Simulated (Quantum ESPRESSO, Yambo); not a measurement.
# CuCl (Nantokite): G0W0 in Yambo against the screening cutoff

Wanted: the cheapest screening cutoff that holds the gap of CuCl (Nantokite).

Program: Yambo 5.3.0. Level of theory: PBE and many-body steps on it, plane waves. Results are calculated unless marked as measured.

The database entry behind the starting cell differs from later determinations by our own check (0.1 to 0.3 % short, probably kX units), so it need not match the best structure at ambient conditions.

In doubt: a PseudoDojo file used here is known to give poor structures and forces, which bears on pressures, cells, forces and phonons.

### 1. Starting point

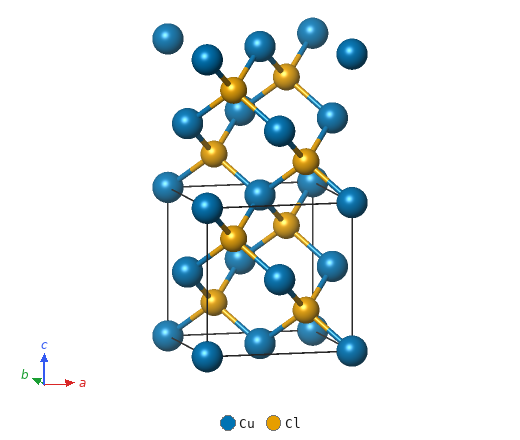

Start, viewed slightly off an axis; copper blue, chlorine orange. 1×1×2 cells are drawn. This picture shows the conventional cell, with its axes. Bonds to atoms that aren't drawn are left out. Some periodic images of atoms are drawn too.

Coordinates:

```xyz
2
Lattice="0.0000 2.7028 2.7028 2.7028 0.0000 2.7028 2.7028 2.7028 0.0000" Properties=species:S:1:pos:R:3 pbc="T T T"
Cu    0.0000    0.0000    0.0000
Cl    1.3514    1.3514    1.3514
```

The cell and positions come from the Crystallography Open Database and are kept as given unless a step says otherwise.

### 2. 3.25 Ha

This step: Yambo 5.3.0; G0W0 on PBE, plane waves, norm-conserving pseudopotentials.

G0W0 replaces the xc potential by the self-energy, built once from these orbitals. Only a window of levels is corrected, while the sums run over the empty bands that the input names.

The input, gw7.in:

```
HF_and_locXC
gw0
dyson
ppa
em1d
rim_cut
RandQpts= 1000000
RandGvec= 1 RL
EXXRLvcs= 84 Ry
VXCRLvcs= 336 Ry
Chimod= "HARTREE"
% BndsRnXp
 1 | 130 |
%
NGsBlkXp= 6.5 Ry
% LongDrXp
 1 | 1 | 1 |
%
% GbndRnge
 1 | 130 |
%
DysSolver= "n"
ExtendOut
PPAPntXp= 27.21138 eV
% QPkrange
 1 | 1 | 12 | 15 |
%
```

Launch:

```sh
OMP_NUM_THREADS=1 mpirun -n 4 yambo -F gw7.in -J gw7 -C gw7 > gw7.log
```

Log:

```text
 Yambo, version 5.3.0

 [02] CORE Variables Setup
 =========================

  [... cell, symmetries and grids as in the set-up ...]

  [02.05] Energies & Occupations
  ==============================

  [X] === General ===
  [X] Electronic Temperature                        :  0.000000  0.000000 [eV K]
  [X] Bosonic    Temperature                        :  0.000000  0.000000 [eV K]
  [X] Finite Temperature mode                       : no
  [X] El. density                                   :  0.65838E+24 [cm-3]
  [X] Fermi Level                                   :  7.622151 [eV]

  [X] === Gaps and Widths ===
  [X] Conduction Band Min                           :  0.533284 [eV]
  [X] Valence Band Max                              :  0.000000 [eV]
  [X] Filled Bands                                  :  13
  [X] Empty Bands                                   :    14   478
  [X] Direct Gap                                    :  0.533284 [eV]
  [X] Direct Gap localized at k                     :  1
  [X] Indirect Gap                                  :  0.533284 [eV]
  [X] Indirect Gap between kpts                     :  1  1
  [X] Last valence band width                       :  1.105528 [eV]
  [X] 1st conduction band width                     :  4.500600 [eV]

 [03] Transferred momenta grid and indexing
 ==========================================

 IBZ Q-points                                      :   8
 BZ  Q-points                                      :   64

 K/Q-points units:
 rlu = crystal or reduced units; cc = cartesian coordinates; iku = interal k-units

 Q [1]          [rlu]:  0.000000  0.000000  0.000000
 Q [2]          [rlu]: -0.90400E-17 -0.90400E-17  0.25000
 Q [3]          [rlu]:  0.18080E-16  0.18080E-16 -0.50000
 Q [4]          [rlu]: -0.47661E-17  0.25000      0.25000
 Q [5]          [rlu]: -0.90400E-17  0.25000      0.50000
 Q [6]          [rlu]:  0.18080E-16  0.25000     -0.25000
 Q [7]          [rlu]:  0.95323E-17 -0.50000     -0.50000
 Q [8]          [rlu]:  0.250000 -0.500000 -0.250000

 [04] Coloumb potential Random Integration (RIM)
 ===============================================

  [04.01] RIM initialization
  ==========================

  * Diagonal components only detected *

  8 x (sBL volume)        :  0.116348 [a.u.]
  sBZ random points       :  1000000
  Points outside the sBZ  :   7996195
  RL volume               :  0.930780 [a.u.]
  Integrated volume       :  0.931223 [a.u.]

  [04.02] RIM integrals
  =====================

  Gamma point sphere radius             :  0.088553 [a.u.]
  Points outside the sphere             :   799659
  [Int_sBZ(q=0) 1/q^2]*(Vol_sBZ)^(-1/3) =:  7.764404
                                 should be <:  7.795600

  Summary of Coulomb integrals for non-metallic bands |Q|[au] RIM/Bare

  Q [1] 0.100000E-4 0.995998 * Q [2] 0.266336 1.064860
  Q [4] 0.307538 1.063731 * Q [6] 0.434925 1.026772
  Q [5] 0.509994 1.019350 * Q [3] 0.532672 1.017217
  Q [7] 0.615076 1.013507 * Q [8] 0.687676 1.010541

 [WARNING] [Xp] User bands 1-130 break level degeneracy

 [05] Dipoles
 ============

  [05.01] Setup: observables and procedures
  =========================================

 [06] Dynamic Dielectric Matrix (PPA)
 ====================================

 [WR./gw7//ndb.pp]---------------------------------------------------------------
  Brillouin Zone Q/K grids (IBZ/BZ)                :    8   64    8   64
  RL vectors                                       :   4279 [WF]
  Coulomb cutoff potential                         : none
  Electronic Temperature                           :  0.000000 [K]
  Bosonic    Temperature                           :  0.000000 [K]
  PPA    diel. fun.  energies                      : Perdew, Burke & Ernzerhof(X)+Perdew, Burke & Ernzerhof(C)
  wavefunctions                                    : Perdew, Burke & Ernzerhof(X)+Perdew, Burke & Ernzerhof(C)
  Global Gauge                                     : length
  X matrix size                                    :   65
  X band range                                     :    1  130
  X e/h energy range                               : -1.000000 -1.000000 [eV]
  X Time ordering                                  : R
  X Hxc Kernel                                     : HARTREE
  X Drude frequency                                :  0.000000  0.000000
  X poles                                          :  100.0000 [o/o]
  RL vectors in the sum                            :   4279
  [r,Vnl] included                                 : yes
  Field direction                                  :  0.577350E-5  0.577350E-5  0.577350E-5
  BZ energy Double Grid                            : no
  BZ energy DbGd points                            : 0
  BZ Q point size factor                           : -1.000000
  X Optical Averaged directions                    : none

 [07] Local Exchange-Correlation + Non-Local Fock
 ================================================

 [VXC] Plane waves :  27725
 [EXS] Plane waves :   3527

 QP @ state[ 1 ] K range:  1  1
 QP @ state[ 1 ] b range:  12  15

 [xc] Functional : Perdew, Burke & Ernzerhof(X)+Perdew, Burke & Ernzerhof(C)
 [xc] LIBXC used to calculate xc functional
  PP Number of Atomic Species                      :  2
  NLCC RL compoments                               :  27725
  PP Number of Atomic Species                      :  2
  NLCC RL compoments                               :  27725

 [xc] E_xc :  -20.64911 [Ha]
      E_xc :  -41.29822 [Ry]

  Local XC kind (lXC) : Perdew, Burke & Ernzerhof(X)+Perdew, Burke & Ernzerhof(C)
  Non-Local XC kind (nlXC) : Hartree-Fock

  Corrections @ K [1] :  [eV]
 <12|nlXC|12> = -35.76023  0.14772E-16 <12|lXC|12> = -28.89121 -0.37763E-15
 <13|nlXC|13> = -35.76032 -0.53899E-17 <13|lXC|13> = -28.89121 -0.15341E-15
 <14|nlXC|14> = -5.950915  0.28033E-17 <14|lXC|14> = -10.29704  0.47204E-16
 <15|nlXC|15> = -6.008371 -0.11586E-17 <15|lXC|15> = -11.24837 -0.23602E-16

 [08] Dyson equation: Newton solver
 ==================================

  [08.01] G0W0 (W PPA)
  ====================

  [  GW  ] Bands range     :    1  130
  [GW/PPA] G damping       :  0.100000 [eV]

  QP @ state[ 1 ] K range:  1  1
  QP @ state[ 1 ] b range:  12  15

   Sc/G bands                                       :    1  130
   Sc/G damping                                     :  0.100000 ev
   Sc bands terminator                              : no
   Sx RL components                                 :   3527

   QP @ state[ 1 ] K range                          :  1  1
   QP @ state[ 1 ] b range                          :  12  15
   GF energies kind                                 : Perdew, Burke & Ernzerhof(X)+Perdew, Burke & Ernzerhof(C)
   GF WF`s kind                                     : Perdew, Burke & Ernzerhof(X)+Perdew, Burke & Ernzerhof(C)
   Xs energies kind                                 : Perdew, Burke & Ernzerhof(X)+Perdew, Burke & Ernzerhof(C)
   Xs WF`s kind                                     : Perdew, Burke & Ernzerhof(X)+Perdew, Burke & Ernzerhof(C)

 [11] Game Over & Game summary
```

The job ended after 49 s (4 MPI ranks of Arm Neoverse V1, shared host; peak memory 1.6 GiB).

This step gave:

- G0W0 gap on the points computed: 1.335 eV
- starting gap on the mesh: 0.5333 eV
- k of the valence top: 0, 0, 0
- k of the conduction bottom: 0, 0, 0
- least direct G0W0 gap on the computed points: 1.335 eV
- Z at the valence top: 0.7531
- Z at the conduction bottom: 0.8180

The gap on the mesh goes from 0.53 eV to 1.33 eV, a correction of +0.80 eV.

### 3. 5.25 Ha

The input, gw8.in:

```
HF_and_locXC
gw0
dyson
ppa
em1d
rim_cut
RandQpts= 1000000
RandGvec= 1 RL
EXXRLvcs= 84 Ry
VXCRLvcs= 336 Ry
Chimod= "HARTREE"
% BndsRnXp
 1 | 130 |
%
NGsBlkXp= 10.5 Ry
% LongDrXp
 1 | 1 | 1 |
%
% GbndRnge
 1 | 130 |
%
DysSolver= "n"
ExtendOut
PPAPntXp= 27.21138 eV
% QPkrange
 1 | 1 | 12 | 15 |
%
```

Launch:

```sh
OMP_NUM_THREADS=1 mpirun -n 4 yambo -F gw8.in -J gw8 -C gw8 > gw8.log
```

Log:

```text
 Yambo, version 5.3.0

 [02] CORE Variables Setup
 =========================

  [... cell, symmetries and grids as in the set-up ...]

  [02.05] Energies & Occupations
  ==============================

  [X] === General ===
  [X] Electronic Temperature                        :  0.000000  0.000000 [eV K]
  [X] Bosonic    Temperature                        :  0.000000  0.000000 [eV K]
  [X] Finite Temperature mode                       : no
  [X] El. density                                   :  0.65838E+24 [cm-3]
  [X] Fermi Level                                   :  7.622151 [eV]

  [X] === Gaps and Widths ===
  [X] Conduction Band Min                           :  0.533284 [eV]
  [X] Valence Band Max                              :  0.000000 [eV]
  [X] Filled Bands                                  :  13
  [X] Empty Bands                                   :    14   478
  [X] Direct Gap                                    :  0.533284 [eV]
  [X] Direct Gap localized at k                     :  1
  [X] Indirect Gap                                  :  0.533284 [eV]
  [X] Indirect Gap between kpts                     :  1  1
  [X] Last valence band width                       :  1.105528 [eV]
  [X] 1st conduction band width                     :  4.500600 [eV]

 [03] Transferred momenta grid and indexing
 ==========================================

 IBZ Q-points                                      :   8
 BZ  Q-points                                      :   64

 K/Q-points units:
 rlu = crystal or reduced units; cc = cartesian coordinates; iku = interal k-units

 Q [1]          [rlu]:  0.000000  0.000000  0.000000
 Q [2]          [rlu]: -0.90400E-17 -0.90400E-17  0.25000
 Q [3]          [rlu]:  0.18080E-16  0.18080E-16 -0.50000
[...]
================================================

 [VXC] Plane waves :  27725
 [EXS] Plane waves :   3527

 QP @ state[ 1 ] K range:  1  1
 QP @ state[ 1 ] b range:  12  15

 [xc] Functional : Perdew, Burke & Ernzerhof(X)+Perdew, Burke & Ernzerhof(C)
 [xc] LIBXC used to calculate xc functional
  PP Number of Atomic Species                      :  2
  NLCC RL compoments                               :  27725
  PP Number of Atomic Species                      :  2
  NLCC RL compoments                               :  27725

 [xc] E_xc :  -20.64911 [Ha]
      E_xc :  -41.29822 [Ry]

  Local XC kind (lXC) : Perdew, Burke & Ernzerhof(X)+Perdew, Burke & Ernzerhof(C)
  Non-Local XC kind (nlXC) : Hartree-Fock

  Corrections @ K [1] :  [eV]
 <12|nlXC|12> = -35.76023  0.14772E-16 <12|lXC|12> = -28.89121 -0.37763E-15
 <13|nlXC|13> = -35.76032 -0.53899E-17 <13|lXC|13> = -28.89121 -0.15341E-15
 <14|nlXC|14> = -5.950915  0.28033E-17 <14|lXC|14> = -10.29704  0.47204E-16
 <15|nlXC|15> = -6.008371 -0.11586E-17 <15|lXC|15> = -11.24837 -0.23602E-16

 [08] Dyson equation: Newton solver
 ==================================

  [08.01] G0W0 (W PPA)
  ====================

  [  GW  ] Bands range     :    1  130
  [GW/PPA] G damping       :  0.100000 [eV]

  QP @ state[ 1 ] K range:  1  1
  QP @ state[ 1 ] b range:  12  15

   Sc/G bands                                       :    1  130
   Sc/G damping                                     :  0.100000 ev
   Sc bands terminator                              : no
   Sx RL components                                 :   3527

   QP @ state[ 1 ] K range                          :  1  1
   QP @ state[ 1 ] b range                          :  12  15
   GF energies kind                                 : Perdew, Burke & Ernzerhof(X)+Perdew, Burke & Ernzerhof(C)
   GF WF`s kind                                     : Perdew, Burke & Ernzerhof(X)+Perdew, Burke & Ernzerhof(C)
   Xs energies kind                                 : Perdew, Burke & Ernzerhof(X)+Perdew, Burke & Ernzerhof(C)
   Xs WF`s kind                                     : Perdew, Burke & Ernzerhof(X)+Perdew, Burke & Ernzerhof(C)

 [11] Game Over & Game summary
```

Run time: 65 s. Hardware: 4 MPI ranks; peak memory 1.6 GiB.

This step gave:

```
G0W0 gap on the points computed              : 1.174 eV
starting gap on the mesh                     : 0.5333 eV
k of the valence top                         : 0, 0, 0
k of the conduction bottom                   : 0, 0, 0
least direct G0W0 gap on the computed points : 1.174 eV
Z at the valence top                         : 0.7461
Z at the conduction bottom                   : 0.8159
```

Against the run before, the gap moves by −0.160 eV.

### 4. 10.5 Ha

The input, gw9.in:

```
HF_and_locXC
gw0
dyson
ppa
em1d
rim_cut
RandQpts= 1000000
RandGvec= 1 RL
EXXRLvcs= 84 Ry
VXCRLvcs= 336 Ry
Chimod= "HARTREE"
% BndsRnXp
 1 | 130 |
%
NGsBlkXp= 21 Ry
% LongDrXp
 1 | 1 | 1 |
%
% GbndRnge
 1 | 130 |
%
DysSolver= "n"
ExtendOut
PPAPntXp= 27.21138 eV
% QPkrange
 1 | 1 | 12 | 15 |
%
```

Launch:

```sh
OMP_NUM_THREADS=1 mpirun -n 4 yambo -F gw9.in -J gw9 -C gw9 > gw9.log
```

Log:

```text
 Yambo, version 5.3.0

 [02] CORE Variables Setup
 =========================

  [... cell, symmetries and grids as in the set-up ...]

  [02.05] Energies & Occupations
  ==============================

  [X] === General ===
  [X] Electronic Temperature                        :  0.000000  0.000000 [eV K]
  [X] Bosonic    Temperature                        :  0.000000  0.000000 [eV K]
  [X] Finite Temperature mode                       : no
  [X] El. density                                   :  0.65838E+24 [cm-3]
[...]
Sx RL components                                 :   3527

   QP @ state[ 1 ] K range                          :  1  1
   QP @ state[ 1 ] b range                          :  12  15
   GF energies kind                                 : Perdew, Burke & Ernzerhof(X)+Perdew, Burke & Ernzerhof(C)
   GF WF`s kind                                     : Perdew, Burke & Ernzerhof(X)+Perdew, Burke & Ernzerhof(C)
   Xs energies kind                                 : Perdew, Burke & Ernzerhof(X)+Perdew, Burke & Ernzerhof(C)
   Xs WF`s kind                                     : Perdew, Burke & Ernzerhof(X)+Perdew, Burke & Ernzerhof(C)

 [11] Game Over & Game summary
```

The job ended after 3.2 min (4 MPI ranks; peak memory 1.6 GiB; 13 min of CPU time).

Numbers from this step:

| Property | Result |
| --- | --- |
| G0W0 gap on the points computed | 1.110 eV |
| starting gap on the mesh | 0.5333 eV |
| k of the valence top | 0, 0, 0 |
| k of the conduction bottom | 0, 0, 0 |
| least direct G0W0 gap on the computed points | 1.110 eV |

Against the run before, the gap moves by −0.064 eV.

### 5. 13 Ha

The input, gw10.in:

```
HF_and_locXC
gw0
dyson
ppa
em1d
rim_cut
RandQpts= 1000000
RandGvec= 1 RL
EXXRLvcs= 84 Ry
VXCRLvcs= 336 Ry
Chimod= "HARTREE"
% BndsRnXp
 1 | 130 |
%
NGsBlkXp= 26 Ry
% LongDrXp
 1 | 1 | 1 |
%
% GbndRnge
 1 | 130 |
%
DysSolver= "n"
ExtendOut
PPAPntXp= 27.21138 eV
% QPkrange
 1 | 1 | 12 | 15 |
%
```

Launch:

```sh
OMP_NUM_THREADS=1 mpirun -n 4 yambo -F gw10.in -J gw10 -C gw10 > gw10.log
```

Log:

```text
 Yambo, version 5.3.0

 [02] CORE Variables Setup
 =========================

  [... cell, symmetries and grids as in the set-up ...]

  [02.05] Energies & Occupations
  ==============================

  [X] === General ===
  [X] Electronic Temperature                        :  0.000000  0.000000 [eV K]
  [X] Bosonic    Temperature                        :  0.000000  0.000000 [eV K]
  [X] Finite Temperature mode                       : no
  [X] El. density                                   :  0.65838E+24 [cm-3]
[...]
Sx RL components                                 :   3527

   QP @ state[ 1 ] K range                          :  1  1
   QP @ state[ 1 ] b range                          :  12  15
   GF energies kind                                 : Perdew, Burke & Ernzerhof(X)+Perdew, Burke & Ernzerhof(C)
   GF WF`s kind                                     : Perdew, Burke & Ernzerhof(X)+Perdew, Burke & Ernzerhof(C)
   Xs energies kind                                 : Perdew, Burke & Ernzerhof(X)+Perdew, Burke & Ernzerhof(C)
   Xs WF`s kind                                     : Perdew, Burke & Ernzerhof(X)+Perdew, Burke & Ernzerhof(C)

 [11] Game Over & Game summary
```

Run time: 5.9 min. Hardware: 4 MPI ranks; peak memory 1.6 GiB; 24 min of CPU time.

This step gave:

| Item | Value |
| --- | --- |
| G0W0 gap on the points computed | 1.096 eV |
| starting gap on the mesh | 0.5333 eV |
| k of the valence top | 0, 0, 0 |
| k of the conduction bottom | 0, 0, 0 |
| least direct G0W0 gap on the computed points | 1.096 eV |

Against the run before, the gap moves by −0.015 eV.

### 6. 16.25 Ha

The input, gw11.in:

```
HF_and_locXC
gw0
dyson
ppa
em1d
rim_cut
RandQpts= 1000000
RandGvec= 1 RL
EXXRLvcs= 84 Ry
VXCRLvcs= 336 Ry
Chimod= "HARTREE"
% BndsRnXp
 1 | 130 |
%
NGsBlkXp= 32.5 Ry
% LongDrXp
 1 | 1 | 1 |
%
% GbndRnge
 1 | 130 |
%
DysSolver= "n"
ExtendOut
PPAPntXp= 27.21138 eV
% QPkrange
 1 | 1 | 12 | 15 |
%
```

Launch:

```sh
OMP_NUM_THREADS=1 mpirun -n 4 yambo -F gw11.in -J gw11 -C gw11 > gw11.log
```

Log:

```text
 Yambo, version 5.3.0

 [02] CORE Variables Setup
 =========================

  [... cell, symmetries and grids as in the set-up ...]

  [02.05] Energies & Occupations
  ==============================

  [X] === General ===
  [X] Electronic Temperature                        :  0.000000  0.000000 [eV K]
  [X] Bosonic    Temperature                        :  0.000000  0.000000 [eV K]
  [X] Finite Temperature mode                       : no
  [X] El. density                                   :  0.65838E+24 [cm-3]
[...]
Sx RL components                                 :   3527

   QP @ state[ 1 ] K range                          :  1  1
   QP @ state[ 1 ] b range                          :  12  15
   GF energies kind                                 : Perdew, Burke & Ernzerhof(X)+Perdew, Burke & Ernzerhof(C)
   GF WF`s kind                                     : Perdew, Burke & Ernzerhof(X)+Perdew, Burke & Ernzerhof(C)
   Xs energies kind                                 : Perdew, Burke & Ernzerhof(X)+Perdew, Burke & Ernzerhof(C)
   Xs WF`s kind                                     : Perdew, Burke & Ernzerhof(X)+Perdew, Burke & Ernzerhof(C)

 [11] Game Over & Game summary
```

Run time: 10 min. Hardware: 4 MPI ranks; peak memory 1.7 GiB; 41 min of CPU time.

This step gave:

| Item | Value |
| --- | --- |
| G0W0 gap on the points computed | 1.093 eV |
| starting gap on the mesh | 0.5333 eV |
| k of the valence top | 0, 0, 0 |
| k of the conduction bottom | 0, 0, 0 |
| least direct G0W0 gap on the computed points | 1.093 eV |

Against the run before, the gap moves by −0.003 eV.

### 7. The runs together

Times are wall times on 4 MPI ranks of Arm Neoverse V1, shared host, good to a factor of about two.

```tsv
run	mesh	bands	screening cutoff (eV)	DFT gap (eV)	gap on the mesh (eV)	direct (eV)	time
3.25 Ha	4×4×4	130	88.4	0.533	1.335	1.335	49 s
5.25 Ha	4×4×4	130	142.9	0.533	1.174	1.174	65 s
10.5 Ha	4×4×4	130	285.7	0.533	1.110	1.110	3.2 min
13 Ha	4×4×4	130	353.7	0.533	1.096	1.096	5.9 min
16.25 Ha	4×4×4	130	442.2	0.533	1.093	1.093	10 min
```

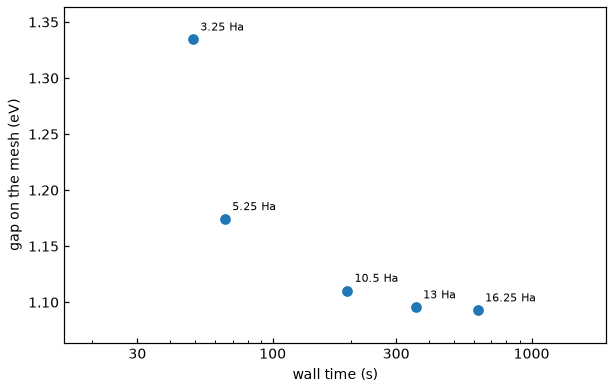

Result against wall time.

### 8. Summary of results

```yaml
3p25_ha: 1.335 eV
5p25_ha: 1.174 eV
10p5_ha: 1.110 eV
13_ha: 1.096 eV
16p25_ha: 1.093 eV
known_limits: not at the basis limit; d shell near the gap, gap tends to lie low; coarse k mesh
```

The setting moved: screening cutoff. From 3.25 Ha to 16.25 Ha the gap moves by −0.24 eV, for 13 times the time. It holds to 0.03 eV from 10.5 Ha on. Bands and screening cutoff are coupled, so a series along one setting does not show full convergence. Bands and cutoff are finite, so the gap is not at the basis limit. The miss can reach some tenths of an eV and take either sign; the mesh is an error of its own. In the G0W0 runs levels were corrected at 1 k point alone, so a gap called «on the mesh» is the least over those, and an edge elsewhere would be missed. The 4×4×4 mesh is coarse for this cell, which bears on the long-range parts of exchange and screening. A d shell, filled or nearly so, lies near the gap. One-shot GW converges very slowly in bands there, not always from below, and on a semilocal start the gap tends to come out low; starts rich in exact exchange can overshoot instead.

[Paths, hosts, dates, memory and timing lines, banners, echoed tables and standing remarks are left out of the program output.]

[Logs are printed without paths, hosts, clocks, repeated set-up lines and the standing remarks that a program may print on its own settings, such as how far it seeks lower states.]

[Runs of the session that timed out or met a known fault of the program may be left out.]

[Hosts, paths, dates, database ids (printed as entryN), source tags and the programs' standing remarks are cut or masked in the printed files.]

[This study's Quantum ESPRESSO runs used version 7.5.]
